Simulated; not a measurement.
# CH5GaO3: single points with varied inputs

Aim: run CH5GaO3 under a spread of inputs, and see what each costs and gives.

The runs use an electronic-structure code, Gaussian basis; the settings change from run to run.

### 1 The geometry

The geometry comes from an earlier relaxation with PBE0-D4 in a triple-zeta def2 set; it is a stationary point, not always the lowest conformer.

SMILES `C[O][Ga]([OH])[OH]`, 10 atoms, charge 0, spin multiplicity 1.

Atoms are counted from 1 here; the program's logs count them from 0.

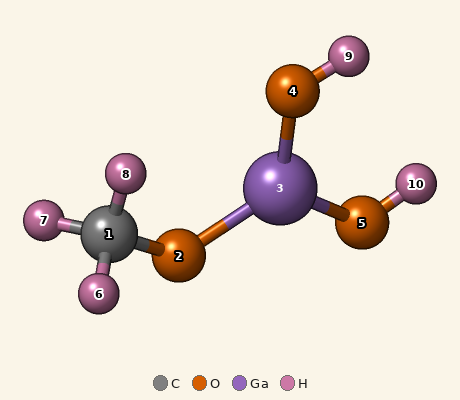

The geometry (carbon grey, oxygen orange, gallium purple, hydrogen pink); atoms are numbered from 1 in the order of the file.

### 2 MP2/def2-mTZVPP

Set apart from the defaults: atoms shaken by 0.15 Å, correlated electrons set to outside_noble_gas, high accuracy.

File in.yaml:

```yaml
crystal:
  periodic: [false, false, false]
  atoms:
    - {symbol: C, position_ang: [0.166201, -1.906300, 0.093091]}
    - {symbol: O, position_ang: [0.706310, -0.787600, -0.416902]}
    - {symbol: Ga, position_ang: [0.162341, 0.675802, -0.351035]}
    - {symbol: O, position_ang: [-1.019859, 1.369788, 0.772060]}
    - {symbol: O, position_ang: [0.802092, 2.298040, -1.201784]}
    - {symbol: H, position_ang: [0.907268, -2.564788, 1.011506]}
    - {symbol: H, position_ang: [-0.238198, -2.353570, -0.043226]}
    - {symbol: H, position_ang: [-0.379174, -1.616793, 1.045543]}
    - {symbol: H, position_ang: [-1.381679, 2.186329, 0.861482]}
    - {symbol: H, position_ang: [0.454873, 3.314569, -1.023620]}
basis:
  gaussian: {orbitals: def2-mTZVPP}
hamiltonian: {xc: {name: HF}}
correlation: {method: mp2, electrons: outside_noble_gas}
accuracy: high
```

On the command line:

```console
> dft run in.yaml --threads 4 --pin off --events-out ev --progress --plain --max-ram 10444MiB
```

What it wrote:

```text
Functional definition: HF
  name "HF"
  cite "Fock, Z. Phys. 61, 126 (1930) doi:10.1007/BF01340294"
  parent pbe
  exchange = exact_x
  correlation = 0
3045 factors; integrals over basis functions are off by at most 2.3e-8 eV
mean field evaluation 1: about -59538.4260 eV, gradient 5.9e1 eV
mean field evaluation 2: about -59538.4920 eV, gradient 5.9e1 eV
mean field evaluation 4: about -59544.5662 eV, gradient 4.5e0 eV
mean field evaluation 8: about -59544.6259 eV, gradient 4.6e-1 eV
mean field evaluation 16: about -59544.6268 eV, gradient 2.6e-8 eV
mean field -59544.62675008 eV, -2188.2246722679 hartree, gradient 2.6e-8 eV, S^2 0.000000; 0 other end points of the search recorded, 0 dependent functions left out
18 core orbitals not correlated, not the lowest: weight in the atoms' cores, before any rotation towards them, 0.629 or more for the frozen orbitals, at most 0.362 for the correlated occupied ones
reference -59544.62675008 eV, -2188.2246722679 hartree; 15, 15 occupied and 119, 119 virtual orbitals, 3045 factors
second order -23.23606425 eV of doubles, -0.00000000 eV of singles
Total energy: -59567.86281433 eV, -2189.0785818790 hartree
```

It took 2.2 s on 4 threads of Intel Xeon 6975P-C, shared host; peak memory 0.71 GiB.

### 3 r2SCAN50/aug-cc-pVTZ

This run has coordinates scaled by 1.12, a grid of angular degree 47.

File in.yaml:

```yaml
crystal:
  periodic: [false, false, false]
  atoms:
    - {symbol: C, position_ang: [0.166614, -2.100719, 0.231871]}
    - {symbol: O, position_ang: [0.784390, -0.904163, -0.594039]}
    - {symbol: Ga, position_ang: [0.182252, 0.958007, -0.347693]}
    - {symbol: O, position_ang: [-1.249970, 1.291280, 1.003386]}
    - {symbol: O, position_ang: [1.048549, 2.356729, -1.461804]}
    - {symbol: H, position_ang: [1.058099, -2.673027, 0.849630]}
    - {symbol: H, position_ang: [-0.344161, -2.908657, -0.536590]}
    - {symbol: H, position_ang: [-0.688962, -1.745749, 1.036776]}
    - {symbol: H, position_ang: [-1.546575, 2.317941, 1.107216]}
    - {symbol: H, position_ang: [0.682947, 3.351013, -1.285394]}
basis:
  gaussian: {orbitals: aug-cc-pVTZ, final_grid: {core_spheres: 20, valence_spheres: 16, degree: 47}}
hamiltonian: {xc: {name: r2SCAN50}}
output: {forces: true}
```

Launched as before.

What it wrote, shortened:

```text
Functional definition: r2SCAN50
  name "r2SCAN50"
  cite "Bursch, Neugebauer, Ehlert & Grimme, J. Chem. Phys. 156, 134105 (2022) doi:10.1063/5.0086040"
  cite "Furness, Kaplan, Ning, Perdew & Sun, J. Phys. Chem. Lett. 11, 8208 (2020) doi:10.1021/acs.jpclett.0c02405"
  cite "Furness, Kaplan, Ning, Perdew & Sun, J. Phys. Chem. Lett. 11, 9248 (2020) doi:10.1021/acs.jpclett.0c03077"
  parent r2scan
[...]
1765 factors; their error is unknown
[...]
mean field -59632.58907119 eV, -2191.4572279455 hartree, gradient 2.1e-5 eV, S^2 0.000000; 0 other end points of the search recorded, 0 dependent functions left out
[...]
reference -59632.58908315 eV, -2191.4572283852 hartree; 33, 33 occupied and 325, 325 virtual orbitals, 1765 factors
Total energy: -59632.58908315 eV, -2191.4572283852 hartree
Atom 0 at     0.166614    -2.100719     0.231871 Å, force    -0.114276     0.109732     0.089236 eV/Å
Atom 1 at     0.784390    -0.904163    -0.594039 Å, force    -2.604228     0.243079     2.507332 eV/Å
Atom 2 at     0.182252     0.958007    -0.347693 Å, force    -0.076427    -0.266053     0.128567 eV/Å
Atom 3 at    -1.249970     1.291280     1.003386 Å, force     1.227185     3.662562    -1.882981 eV/Å
Atom 4 at     1.048549     2.356729    -1.461804 Å, force    -3.022482     1.606143     2.684534 eV/Å
Atom 5 at     1.058099    -2.673027     0.849630 Å, force    -2.426719     1.893736    -1.917113 eV/Å
Atom 6 at    -0.344161    -2.908657    -0.536590 Å, force     1.565324     2.562100     2.031554 eV/Å
Atom 7 at    -0.688962    -1.745749     1.036776 Å, force     2.517056    -0.814278    -2.406938 eV/Å
Atom 8 at    -1.546575     2.317941     1.107216 Å, force     1.528653    -4.472743    -0.685656 eV/Å
Atom 9 at     0.682947     3.351013    -1.285394 Å, force     1.405915    -4.524277    -0.548535 eV/Å
Dipole moment:    -0.305699     0.299977     0.244866 e Å
```

It took 7.5 s on 4 threads of Intel Xeon 6975P-C, shared host; peak memory 1.6 GiB.

Largest force 4.776 eV/Å, dipole 2.37 D.

### 4 B97M-V/def2-SVP

Set apart from the defaults: charge -1, multiplicity 2, restricted open-shell orbitals, finite nuclei.

File in.yaml:

```yaml
crystal:
  periodic: [false, false, false]
  atoms:
    - {symbol: C, position_ang: [0.148763, -1.875642, 0.207028]}
    - {symbol: O, position_ang: [0.700348, -0.807288, -0.530392]}
    - {symbol: Ga, position_ang: [0.162725, 0.855363, -0.310441]}
    - {symbol: O, position_ang: [-1.116044, 1.152929, 0.895880]}
    - {symbol: O, position_ang: [0.936205, 2.104222, -1.305182]}
    - {symbol: H, position_ang: [0.944731, -2.386631, 0.758598]}
    - {symbol: H, position_ang: [-0.307287, -2.597015, -0.479098]}
    - {symbol: H, position_ang: [-0.615145, -1.558705, 0.925693]}
    - {symbol: H, position_ang: [-1.380870, 2.069590, 0.988586]}
    - {symbol: H, position_ang: [0.609774, 2.991976, -1.147673]}
basis:
  gaussian: {orbitals: def2-SVP, nuclear_model: gaussian}
total_charge: -1
magnetization: {spin_polarized: false, initial_magnetization: 1}
hamiltonian: {xc: {name: B97M-V}}
output: {forces: true}
```

Launched as before.

What it wrote, shortened:

```text
Functional definition: B97M-V
  name "B97M-V"
  cite "Mardirossian & Head-Gordon, J. Chem. Phys. 142, 074111 (2015) doi:10.1063/1.4907719"
  cite "Becke, J. Chem. Phys. 107, 8554 (1997) doi:10.1063/1.475007"
  cite "Vydrov & Van Voorhis, J. Chem. Phys. 133, 244103 (2010) doi:10.1063/1.3521275"
  # Of w^i u^j: cxij and so on, Table III.
[...]
  gx(w, u) = cx00 + cx01*u + cx02*u^2 + (cx10 + cx11*u)*w
  gss(w, u) = css00 + css02*u^2 + css10*w + (css32*w^3 + css42*w^4)*u^2
  gos(w, u) = cos00 + cos01*u + cos03*u^3 + cos10*w + cos32*w^3*u^2
[...]
      + integral(e_c_pw_mod_opposite_spin*gos(b97_w_opposite, b97_u_opposite)) + vv10(b, c)
1232 factors; their error is unknown
[...]
mean field -59613.57782574 eV, -2190.7585775617 hartree, gradient 1.5e-5 eV, S^2 0.750000; 1 other end points of the search recorded, 0 dependent functions left out
[...]
Atom 0 at     0.148763    -1.875642     0.207028 Å, force     0.579301     0.933714    -0.737097 eV/Å
Atom 1 at     0.700348    -0.807288    -0.530392 Å, force     0.359205    -2.332223     0.081299 eV/Å
Atom 2 at     0.162725     0.855363    -0.310441 Å, force    -0.468338     1.239136     0.223462 eV/Å
Atom 3 at    -1.116044     1.152929     0.895880 Å, force    -1.048130    -0.750628     1.173680 eV/Å
Atom 4 at     0.936205     2.104222    -1.305182 Å, force     1.233687     0.389880    -1.286923 eV/Å
Atom 5 at     0.944731    -2.386631     0.758598 Å, force     0.147297    -0.316183     0.251384 eV/Å
Atom 6 at    -0.307287    -2.597015    -0.479098 Å, force    -0.195473    -0.371842    -0.087131 eV/Å
Atom 7 at    -0.615145    -1.558705     0.925693 Å, force    -0.237091     0.090876     0.221585 eV/Å
Atom 8 at    -1.380870     2.069590     0.988586 Å, force    -0.007912     0.661043    -0.113274 eV/Å
Atom 9 at     0.609774     2.991976    -1.147673 Å, force    -0.362545     0.456227     0.273015 eV/Å
Dipole moment:    -0.163563    -0.096958     0.180065 e Å
```

Wall time 4.8 s (4 threads of Intel Xeon 6975P-C, shared host); peak memory 0.4 GiB.

Largest force 2.361 eV/Å.

### 5 revPBE/cc-pVTZ-DK

Options: density fitting with def2-universal-jkfit, finite nuclei, D4 dispersion.

in.yaml, as its differences from that of step 4:

```diff
@@ -14,6 +14,3 @@
 basis:
-  gaussian: {orbitals: def2-SVP, nuclear_model: gaussian}
-total_charge: -1
-magnetization: {spin_polarized: false, initial_magnetization: 1}
-hamiltonian: {xc: {name: B97M-V}}
-output: {forces: true}
+  gaussian: {orbitals: cc-pVTZ-DK, fitting: {mean_field: def2-universal-jkfit}, nuclear_model: gaussian}
+hamiltonian: {xc: {name: revPBE}, dispersion: d4}
```

Launched as before.

What it wrote:

```text
Functional definition: revPBE
  name "revPBE"
  cite "Zhang & Yang, Phys. Rev. Lett. 80, 890 (1998) doi:10.1103/PhysRevLett.80.890"
  cite "Perdew, Burke & Ernzerhof, Phys. Rev. Lett. 77, 3865 (1996) doi:10.1103/PhysRevLett.77.3865"
  parameter kappa = 1.245
  parameter beta = 0.06672455060314922
  exchange = pbe_x(kappa = kappa, mu = beta*pi^2/3)
  correlation = pbe_c(beta = beta)
662 factors; integrals over basis functions are off by at most 9.0e-1 eV
mean field evaluation 1: about -60138.3647 eV, gradient 1.1e2 eV
mean field evaluation 2: about -60051.9063 eV, gradient 2.3e2 eV
mean field evaluation 4: about -60157.9666 eV, gradient 2.6e1 eV
mean field evaluation 8: about -60159.0884 eV, gradient 4.5e-1 eV
mean field evaluation 16: about -60159.0961 eV, gradient 1.2e-4 eV
mean field -60159.09608048 eV, -2210.8060036578 hartree, gradient 2.3e-5 eV, S^2 0.000000; 0 other end points of the search recorded, 0 dependent functions left out
reference -60159.09614083 eV, -2210.8060058756 hartree; 33, 33 occupied and 200, 200 virtual orbitals, 662 factors
Total energy: -60159.62352986 eV, -2210.8253870651 hartree
Relativity: scalar
```

Run time: 0.95 s. Hardware: 4 threads of Intel Xeon 6975P-C, shared host; peak memory 0.31 GiB.

(Continued in part 2 of 2.)
